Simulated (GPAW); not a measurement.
Consider HgO (P3_121).

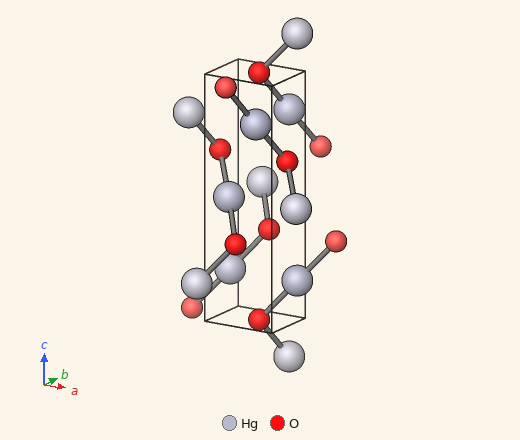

The structure (mercury light grey, oxygen red). Some periodic images of atoms are drawn too.

```cif
data_structure
_symmetry_space_group_name_H-M 'P 1'
_symmetry_Int_Tables_number 1
_cell_length_a 3.6150
_cell_length_b 3.6150
_cell_length_c 8.8354
_cell_angle_alpha 90.000
_cell_angle_beta 90.000
_cell_angle_gamma 120.000
_cell_volume 99.99
loop_
_atom_site_label
_atom_site_type_symbol
_atom_site_fract_x
_atom_site_fract_y
_atom_site_fract_z
_atom_site_occupancy
Hg1 Hg 0.75973 0.00000 0.83333 1
Hg2 Hg 0.00000 0.75973 0.16667 1
Hg3 Hg 0.24027 0.24027 0.50000 1
O4 O 0.45939 0.00000 0.33333 1
O5 O 0.00000 0.45939 0.66667 1
O6 O 0.54061 0.54061 0.00000 1
```

Absorber: atom 4, with 2 Hg at 2.06 Å (bent, 107°, site symmetry 2). Method: GPAW, LDA, full core hole (charged cell), 18-atom cell with 6.3 Å between holes, 3×3×2 k points, dipole transitions, Gaussian full width 0.9 eV up to 4 eV, rising linearly to 3.5 eV at 25 eV, without spin-orbit coupling.

Question: What does the O K edge look like?

Main maxima up to 24 eV above the zero (height): 2.1 eV (2.84), 4.5 eV (1.11), 5.9 eV (1.49), 9.4 eV (0.56), 11.8 eV (0.60) and 21.4 eV (1.42). A K edge sees empty p states on the absorber. The total-energy difference plus the lowest empty eigenvalue puts the zero at 533.31 eV. One term is added: -8.83 eV, since the hole is spin-paired here and a spin-polarised one costs that much less in the free atom (computed apart). The photon energy is then 524.48 eV. The functional and the charged cell's background leave an error in such absolute values: in the free atom LDA prices this hole 4.1 eV below PBE (computed apart), and PBE is itself good to a few eV.

The O K spectrum (energy from the lowest empty level; intensity scaled to a mean of 1 over the first 20 eV; polarised curves are means over the symmetry-equivalent atoms):

```tsv
E (eV)	isotropic	ε ⊥ c	ε ∥ c
-2.0	0.00	0.00	0.00
-0.5	0.07	0.10	0.00
1.0	1.69	1.71	1.65
2.5	2.40	1.77	3.66
4.0	1.05	0.89	1.36
5.5	1.31	1.36	1.21
7.0	0.70	0.62	0.86
8.5	0.49	0.52	0.43
10.0	0.52	0.49	0.58
11.5	0.60	0.43	0.93
13.0	0.54	0.45	0.71
14.5	0.66	0.67	0.64
16.0	0.74	0.79	0.62
17.5	0.96	1.11	0.66
19.0	1.22	1.38	0.91
20.5	1.36	1.50	1.09
22.0	1.39	1.46	1.25
23.5	1.03	1.00	1.09
25.0	0.67	0.63	0.75
26.5	0.56	0.52	0.64
28.0	0.57	0.51	0.69
29.5	0.63	0.58	0.71
31.0	0.68	0.65	0.75
```

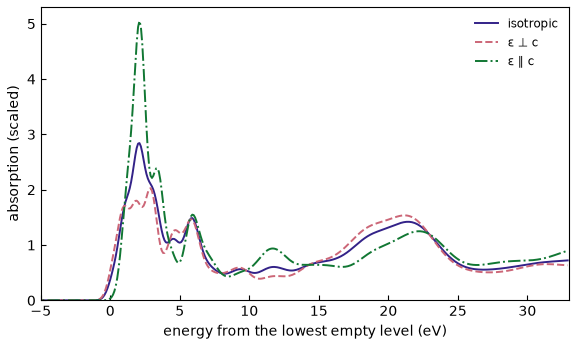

The O K edge.

The holes are only 6.3 Å apart, so the shape is probably not converged with cell size; no larger cell was run here. The mesh is coarse (0.39 Å⁻¹ between points), so small maxima may be mesh ripples. Lifetime broadening is put in by hand, and intensities beyond about 20 eV depend on it and on the partial waves. The structure is a computed Materials Project entry and may be a hypothetical form.

What the underlying runs cost (GPAW, LDA, HgO, cutoff 500 eV), all on 4 MPI ranks of Intel Xeon Platinum 8488C (Sapphire Rapids), shared host:

| run | atoms | k-mesh | spectrum's k-mesh | empty bands | core hole | wall time |
| --- | --- | --- | --- | --- | --- | --- |
| SCF | 6 | 8×8×3 | – | – | – | 55 s |
| core-level spectrum | 18 | 2×2×2 | 3×3×2 | 181 | FCH | 3 min |

[Banner, clock and machine lines of the logs are left out without a mark of their own.]

[Logs are printed without paths, hosts, clocks, repeated set-up lines and the standing remarks that a program may print on its own settings, such as how far it seeks lower states.]

[Hosts, paths, dates, database ids (printed as entryN), source tags and the programs' standing remarks are cut or masked in the printed files.]

[Lists of maxima count a maximum above −3 eV only where it reaches 4 % of the highest in the window and stands out from its surroundings by 2 % of it (1.5 % where it reaches 55 %); shoulders and weaker maxima are passed over, and of the rest the first, up to two pre-edge ones and the few strongest are named.]
